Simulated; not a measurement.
# Al₃Pt₅ seen along its three axes

Al₃Pt₅, orthorhombic, space group Pbam (No. 55); a = 5.425 Å, b = 10.787 Å and c = 3.970 Å. Cell and atoms were relaxed with r²SCAN.

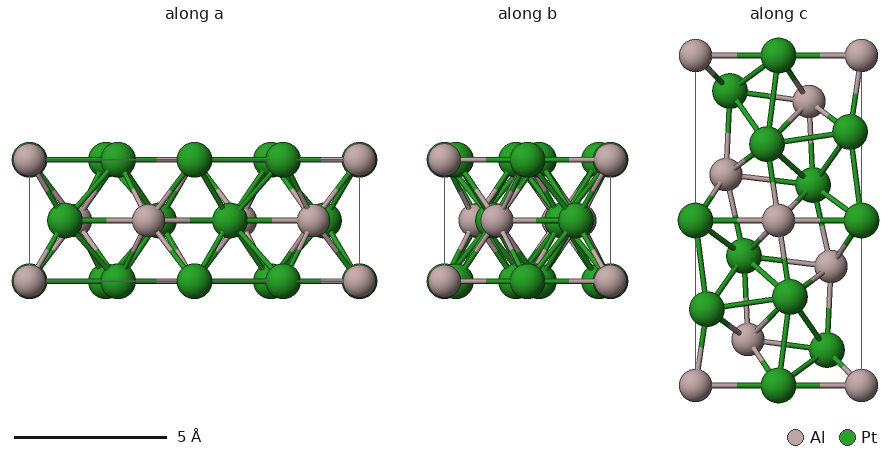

All three outlines are rectangles: b and c (10.79 by 3.97 Å) down a, a and c (5.43 by 3.97 Å) down b and a and b (5.43 by 10.79 Å) down c.

Atoms that lie behind one another merge in such a view: the 34 balls drawn show at 22 places down a, 22 places down b and 21 places down c.

The run says nothing on whether this crystal structure is the stable one.

Measured cost: 3.5 min on 4 threads of Arm Neoverse V1, shared host (cell relaxation, r2SCAN, Al3Pt5, 16 atoms, k-mesh 7×4×10, cutoff 500 eV).
